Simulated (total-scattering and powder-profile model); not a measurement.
# Pair distribution function of MnAu₄

MnAu₄ in the tetragonal space group I4/m, a = 6.531 Å and c = 4.002 Å (computed by DFT). The reduced pair distribution function G(r) below was computed from this structure for X-rays, with data up to Q = 30 Å⁻¹.

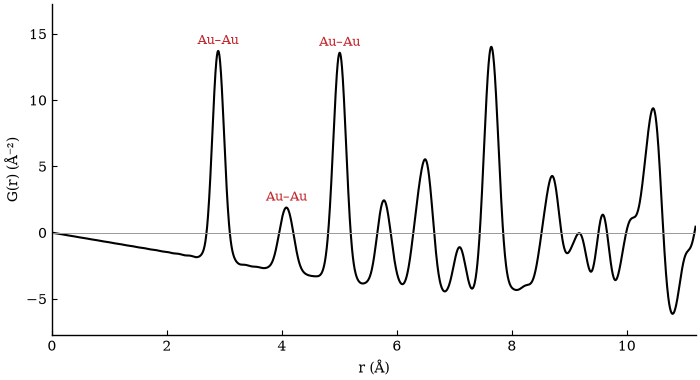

Au–Au pairs make the first peak, at 2.89 Å. In the structure Au has nine Au neighbours at 2.85 to 2.98 Å. Mn–Au pairs at 2.86 to 2.93 Å lie under the same peak or beside it. Next come Au–Au pairs at 4.00 to 4.14 Å, Mn–Mn pairs at 4.00 Å and Mn–Au pairs at 4.15 Å. With X-rays a pair counts by the product of its electrons: Au–Au weighs 10 times as much as Mn–Mn. Below the first distance there are no pairs, so G(r) falls along −4πρ₀r, here with ρ₀ = 0.059 atoms/Å³; the ripples on that line and between the peaks come from the cut at Q = 30 Å⁻¹.

| pair | distance (Å) | neighbours per first atom |
| --- | --- | --- |
| Au–Au | 2.85 to 2.98 | 9 |
| Mn–Au | 2.86 to 2.93 | 12 |
| Au–Au | 4.00 to 4.14 | 5 |
| Mn–Mn | 4.00 | 2 |
| Mn–Au | 4.15 | 4 |
| Au–Au | 4.93 to 5.04 | 20 |
| Mn–Au | 4.96 to 5.06 | 16 |
